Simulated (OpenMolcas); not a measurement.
# Single-point calculation, with input and output: C$_{3}$H$_{9}$Ga (part 1 of 2)

- system: C$_{3}$H$_{9}$Ga, multiplicity 3, SMILES C[Ga](C)C
- method: TPSS/def2-SVP, UKS (OpenMolcas 26.06)

The geometry is that of the parent species in another charge or spin state. The geometry comes from this level: PBE0-D4/def2-TZVP.

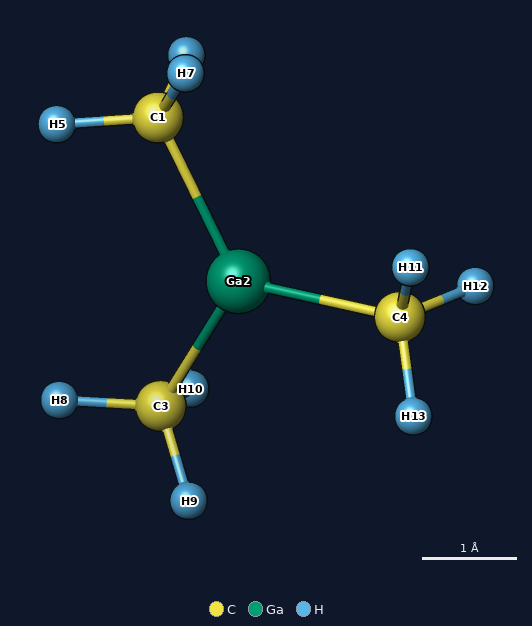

The input geometry (ball-and-stick view, seen at a tilt; atoms are numbered from 1 in the order of the input). Sticks mark near contacts. Bond lengths as drawn: C–Ga 1.98 Å and C–H 1.09 to 1.10 Å.

### The input
```
>>> EXPORT MOLCAS_PRINT=2

&GATEWAY
 BASLIB=$CurrDir
 BASISSET
 C.def2-SVP....
 C1 -0.386610 1.662740 -0.990030 angstrom
 C3 1.404300 -0.017040 1.387570 angstrom
 C4 -0.984810 -1.662120 -0.433110 angstrom
 End of Basis
 BASISSET
 Ga.def2-SVP....
 Ga2 0.030950 -0.015220 -0.033330 angstrom
 End of Basis
 BASISSET
 H.def2-SVP....
 H5 0.495980 2.295540 -1.105570 angstrom
 H6 -1.118900 2.235600 -0.410630 angstrom
 H7 -0.822360 1.479540 -1.974110 angstrom
 H8 2.207150 0.693340 1.179140 angstrom
 H9 1.838150 -1.007150 1.540450 angstrom
 H10 0.944020 0.286540 2.334210 angstrom
 H11 -1.317660 -1.695390 -1.472580 angstrom
 H12 -1.882270 -1.692900 0.194460 angstrom
 H13 -0.407960 -2.563490 -0.216480 angstrom
 End of Basis

&SEWARD
 GRIDINPUT
 Grid=UltraFine
 End of Grid

&SCF
 UHF
 SPIN=3
 KSDFT=2
 1.0 MGGA_X_TPSS
 1.0 MGGA_C_TPSS
 THRESHOLDS=1e-10 1e-07 1e-07 1e-05
 PRORBITALS=1 1
```

Run on 1 thread of AMD EPYC (Zen 3), 176 GiB of memory available, shared host.

Launched with:
```bash
export MOLCAS_MEM=1860
pymolcas test.inp > test.log
```

### The program's output
```
--- Start Module: gateway ---

                                              &GATEWAY

                       available to each process: 1.9 GB of memory, 1 thread

 Basis Set     1 Label: C.DEF2-SVP....
 Basis set is read from library:.
 basistype.tbl is not found

 Basis Set     2 Label: GA.DEF2-SVP....
 Basis set is read from library:.
 basistype.tbl is not found

 Basis Set     3 Label: H.DEF2-SVP....
 Basis set is read from library:.
 basistype.tbl is not found

++    Symmetry information:
      ---------------------

                    Character Table for C1

                             E
                    a        1  x, y, xy, Rz, z, xz, Ry, yz, Rx, I
--

++    Basis set information:
      ----------------------

      Basis set label: C.DEF2-SVP.........

      Electronic valence basis set:
      ------------------
      Associated Effective Charge   6.000000 au
      Associated Actual Charge      6.000000 au
      Nuclear Model: Point charge

      Shell  nPrim  nBasis  Cartesian Spherical Contaminant
         s       7       3        X
         p       4       2        X
         d       1       1                 X

      Basis set label: GA.DEF2-SVP.........

      Electronic valence basis set:
      ------------------
      Associated Effective Charge  31.000000 au
      Associated Actual Charge     31.000000 au
      Nuclear Model: Point charge

      Shell  nPrim  nBasis  Cartesian Spherical Contaminant
         s      14       5        X
         p      10       4        X
         d       6       3                 X

      Basis set label: H.DEF2-SVP.........

      Electronic valence basis set:
      ------------------
      Associated Effective Charge   1.000000 au
      Associated Actual Charge      1.000000 au
      Nuclear Model: Point charge

      Shell  nPrim  nBasis  Cartesian Spherical Contaminant
         s       4       2        X
         p       1       1        X
--

++    Molecular structure info:
      -------------------------

                    ************************************************
                    **** Cartesian Coordinates / bohr, angstrom ****
                    ************************************************

     Center  Label                x              y              z                     x              y              z
        1      C1              -0.730587       3.142123      -1.870886             -0.386610       1.662740      -0.990030
        2      C3               2.653742      -0.032201       2.622127              1.404300      -0.017040       1.387570
        3      C4              -1.861021      -3.140952      -0.818459             -0.984810      -1.662120      -0.433110
        4      GA2              0.058487      -0.028762      -0.062985              0.030950      -0.015220      -0.033330
        5      H5               0.937266       4.337942      -2.089225              0.495980       2.295540      -1.105570
        6      H6              -2.114415       4.224672      -0.775978             -1.118900       2.235600      -0.410630
        7      H7              -1.554035       2.795925      -3.730527             -0.822360       1.479540      -1.974110
        8      H8               4.170909       1.310223       2.228252              2.207150       0.693340       1.179140
        9      H9               3.473600      -1.903238       2.911029              1.838150      -1.007150       1.540450
       10      H10              1.783939       0.541482       4.411018              0.944020       0.286540       2.334210
       11      H11             -2.490017      -3.203823      -2.782773             -1.317660      -1.695390      -1.472580
       12      H12             -3.556975      -3.199117       0.367476             -1.882270      -1.692900       0.194460
       13      H13             -0.770933      -4.844294      -0.409088             -0.407960      -2.563490      -0.216480

                    ***************************************
                    *    InterNuclear Distances / bohr    *
                    ***************************************

               1 C1            2 C3            3 C4            4 GA2           5 H5            6 H6
    1 C1       0.000000
    2 C3       6.458884        0.000000
    3 C4       6.470125        6.471867        0.000000
    4 GA2      3.734388        3.734326        3.733762        0.000000
    5 H5       2.063829        6.651411        8.085735        4.893465        0.000000
    6 H6       2.070196        7.239020        7.370103        4.829240        3.324184        0.000000
    7 H7       2.063053        8.127725        6.619735        4.902036        3.358314        3.329369
    8 H8       6.647063        2.063743        8.091946        4.894350        6.185801        7.551470
    9 H9       8.123888        2.063107        6.625647        4.901164        8.389746        9.075858
   10 H10      7.249033        2.070217        7.361622        4.828981        7.575164        7.461097
   11 H11      6.648170        8.107428        2.063520        4.896237        8.312971        7.703949
   12 H12      7.294523        7.327061        2.070286        4.827838        9.112675        7.648602
   13 H13      8.119196        6.638743        2.063311        4.898681        9.489692        9.175276

               7 H7            8 H8            9 H9           10 H10          11 H11          12 H12
    7 H7       0.000000
    8 H8       8.395793        0.000000
    9 H9       9.563970        3.358385        0.000000
   10 H10      9.083465        3.324613        3.328900        0.000000
   11 H11      6.145834        9.479183        8.347192        9.167586        0.000000
   12 H12      7.532990        9.138754        7.588013        7.672527        3.326032        0.000000
   13 H13      8.367686        8.321985        6.139140        7.665988        3.358687        3.327415

              13 H13
   13 H13      0.000000

                    *******************************************
                    *    InterNuclear Distances / angstrom    *
                    *******************************************

               1 C1            2 C3            3 C4            4 GA2           5 H5            6 H6
    1 C1       0.000000
    2 C3       3.417894        0.000000
    3 C4       3.423842        3.424764        0.000000
    4 GA2      1.976153        1.976120        1.975822        0.000000
    5 H5       1.092131        3.519775        4.278787        2.589510        0.000000
    6 H6       1.095501        3.830724        3.900091        2.555524        1.759083        0.000000
    7 H7       1.091721        4.301007        3.503013        2.594046        1.777143        1.761826
    8 H8       3.517474        1.092086        4.282073        2.589978        3.273385        3.996066
    9 H9       4.298976        1.091749        3.506141        2.593584        4.439663        4.802737
   10 H10      3.836023        1.095512        3.895603        2.555387        4.008604        3.948243
   11 H11      3.518060        4.290266        1.091968        2.590977        4.399035        4.076754
   12 H12      3.860095        3.877314        1.095548        2.554782        4.822220        4.047466
   13 H13      4.296493        3.513071        1.091857        2.592270        5.021729        4.855347

               7 H7            8 H8            9 H9           10 H10          11 H11          12 H12
    7 H7       0.000000
    8 H8       4.442862        0.000000
    9 H9       5.061035        1.777181        0.000000
   10 H10      4.806763        1.759310        1.761578        0.000000
   11 H11      3.252235        5.016167        4.417144        4.851277        0.000000
   12 H12      3.986287        4.836020        4.015404        4.060127        1.760061        0.000000
   13 H13      4.427989        4.403805        3.248693        4.056666        1.777340        1.760792

              13 H13
   13 H13      0.000000

                    **************************************
                    *    Valence Bond Angles / degree    *
                    **************************************
                          Atom centers                 Phi
                      5 H5       1 C1       6 H6       107.05
                      5 H5       1 C1       7 H7       108.93
                      6 H6       1 C1       7 H7       107.32
                      8 H8       2 C3       9 H9       108.94
                      8 H8       2 C3      10 H10      107.07
                      9 H9       2 C3      10 H10      107.29
                     11 H11      3 C4      12 H12      107.14
                     11 H11      3 C4      13 H13      108.95
                     12 H12      3 C4      13 H13      107.21
--

            Nuclear Potential Energy            270.35901315 au

--- Stop Module: gateway /rc=_RC_ALL_IS_WELL_ ---

--- Start Module: seward ---

                                              &SEWARD

                       available to each process: 1.9 GB of memory, 1 thread

               SEWARD will generate:
                  Multipole Moment integrals up to order  2
                  Kinetic Energy integrals
                  Nuclear Attraction integrals (point charge)
                  One-Electron Hamiltonian integrals
                  Velocity integrals
                  Orbital angular momentum around (  0.0408  -0.0201  -0.0440 )
                  Velocity quadrupole around (  0.0408  -0.0201  -0.0440 )
                  Two-Electron Repulsion integrals

                   Integrals are discarded if absolute value <: 1.00E-14
                   Integral cutoff threshold is set to       <: 1.00E-16

            Nuclear Potential Energy            270.35901315 au

      Basis set specifications :
      Symmetry species         a
      Basis functions          119

--- Stop Module: seward /rc=_RC_ALL_IS_WELL_ ---
--- Module seward spent 12 seconds ---

--- Start Module: scf ---

                                                &SCF

                       available to each process: 1.9 GB of memory, 1 thread

++    Input section:
      --------------

      Header of the integral files:

      Cartesian coordinates in angstrom:
      -----------------------------------------------------
      No.  Label        X            Y            Z
      -----------------------------------------------------
       1   C1        -0.38661000   1.66274000  -0.99003000
       2   C3         1.40430000  -0.01704000   1.38757000
       3   C4        -0.98481000  -1.66212000  -0.43311000
       4   GA2        0.03095000  -0.01522000  -0.03333000
       5   H5         0.49598000   2.29554000  -1.10557000
       6   H6        -1.11890000   2.23560000  -0.41063000
       7   H7        -0.82236000   1.47954000  -1.97411000
       8   H8         2.20715000   0.69334000   1.17914000
       9   H9         1.83815000  -1.00715000   1.54045000
      10   H10        0.94402000   0.28654000   2.33421000
      11   H11       -1.31766000  -1.69539000  -1.47258000
      12   H12       -1.88227000  -1.69290000   0.19446000
      13   H13       -0.40796000  -2.56349000  -0.21648000
      -----------------------------------------------------
      Nuclear repulsion energy =  270.35901315
--

++    Orbital specifications:
      -----------------------

      Symmetry species               1
                                     a
      Frozen orbitals                0
      Start temperature = 0.500
      End temperature   = 0.010
      Temperature Factor= 0.460
      Deleted orbitals               0
      Total number of orbitals     119
      Number of basis functions    119
--

      Molecular charge                           0.000

      Numerical integration parameters
      --------------------------------
      Radial quadrature type:                         MHL
      Size of radial grid:                            99
      Lebedev angular grid:                           41
      Angular grid pruned with the crowding factor:  1.00E+10
                                 and fading factor:  1.00E+01
      Screening threshold for integral computation:   1.00E-11
      Radial quadrature accuracy:                     1.00E-25
      Maximum batch size:                             128
      AO values are stored on disk
      The same grid will be used for all iterations.

      DFT functional specifications
      -----------------------------
      Using Libxc version: 6.2.2
      Please cite the following reference:
      S. Lehtola, C. Steigemann, M. J.T. Oliveira, and M. A.L. Marques.,  SoftwareX 7, 1–5 (2018) doi:10.1016/j.softx.2017.11.002

      * Tao, Perdew, Staroverov & Scuseria
        - J. Tao, J. P. Perdew, V. N. Staroverov, and G. E. Scuseria.,  Phys. Rev. Lett. 91, 146401 (2003) doi:10.1103/PhysRevLett.91.146401
      * Tao, Perdew, Staroverov & Scuseria
        - J. Tao, J. P. Perdew, V. N. Staroverov, and G. E. Scuseria.,  Phys. Rev. Lett. 91, 146401 (2003) doi:10.1103/PhysRevLett.91.146401

++    Optimization specifications:
      ----------------------------

      SCF Algorithm: Conventional USCF
      D(i)-D(i-1) density differences are used
      Number of density matrices in core                 5
      Maximum number of NDDO SCF iterations            400
      Maximum number of HF SCF iterations              400
      Threshold for SCF energy change             1.00E-10
      Threshold for density matrix                1.00E-07
      Threshold for Fock matrix                   1.00E-07
      Threshold for linear dependence             1.00E-09
      Threshold at which DIIS is turned on        1.50E-01
      Maximum depth in the DIIS procedure                5
      Maximum depth in the BFGS Hessian update          30
      Threshold at which QNR/C2DIIS is turned on  7.50E-02
      Threshold for Norm(delta) (QNR/C2DIIS)      1.00E-05
      All orbitals punched on: UHFORB
--

      Input vectors read from INPORB
      Orbital file label: *Guess orbitals

++ Convergence information
                               UHF [...]      iterations: Energy and convergence statistics

Iter     Tot. [...]      One-elec.       Two-elec.     Energy      Max Dij or  Max Fij      DNorm      TNorm      AccCon     Time
         Energy          Energy          Energy        Change      Delta Norm                                                in Sec.

 The total and one-electron energies are shifted by a value of      2000. a.u.

   1   -36.099022042 -1412.410938450  1105.952903261   0.00E+00    3.19E-01*   1.25E+01*    1.28E+01   3.38E+02   None        11.
   2   -35.084397377 -1531.098850126  1225.655439603   1.01E+00*   1.98E-01*   2.92E-01*    1.72E+01   3.53E+02   EDIIS        9.
   3   -43.006102772 -1467.069057269  1153.703941351  -7.92E+00*   4.16E-01*   1.66E-01*    7.57E+00   3.44E+02   EDIIS        9.
   4   -43.462852238 -1487.184947034  1173.363081650  -4.57E-01*   3.61E-01*   1.80E-01*    5.02E+00   3.47E+02   EDIIS       10.
   5   -43.498443402 -1453.441169788  1139.583713239  -3.56E-02*   1.07E-01*   1.84E-01*    4.72E+00   3.43E+02   EDIIS       10.
   6   -44.061592651 -1482.753196607  1168.332590809  -5.63E-01*   1.09E-01*   9.20E-02*    3.34E+00   3.46E+02   EDIIS        9.
   7   -43.968344879 -1461.215154919  1146.887796894   9.32E-02*   1.81E-02*   4.60E-02*    1.37E+00   3.44E+02   EDIIS        9.
   8   -44.095867289 -1472.810414857  1158.355534421  -1.28E-01*   1.19E-01*   3.47E-02*    7.27E-01   3.45E+02   EDIIS       11.
   9   -44.021142923 -1477.237050526  1162.856894457   7.47E-02*   5.13E-02*   1.99E-02*    1.30E+00   3.46E+02   EDIIS        9.
  10   -44.088227109 -1478.063145755  1163.615905499  -6.71E-02*   5.73E-02*   1.02E-02*    8.91E-01   3.46E+02   EDIIS        9.
  11   -44.080703176 -1475.981832065  1161.542115743   7.52E-03*   5.93E-02*   7.59E-03*    9.85E-01   3.45E+02   EDIIS       10.

       Fermi aufbau procedure completed!
      nOcc(alpha)=   30
      nOcc(beta) =   28
```

The OpenMolcas run behind this (13 atoms in its input) took 7.1 min of wall time on one thread of AMD EPYC 7R43 (Zen 3). The machine was shared with other jobs, which can slow a run.
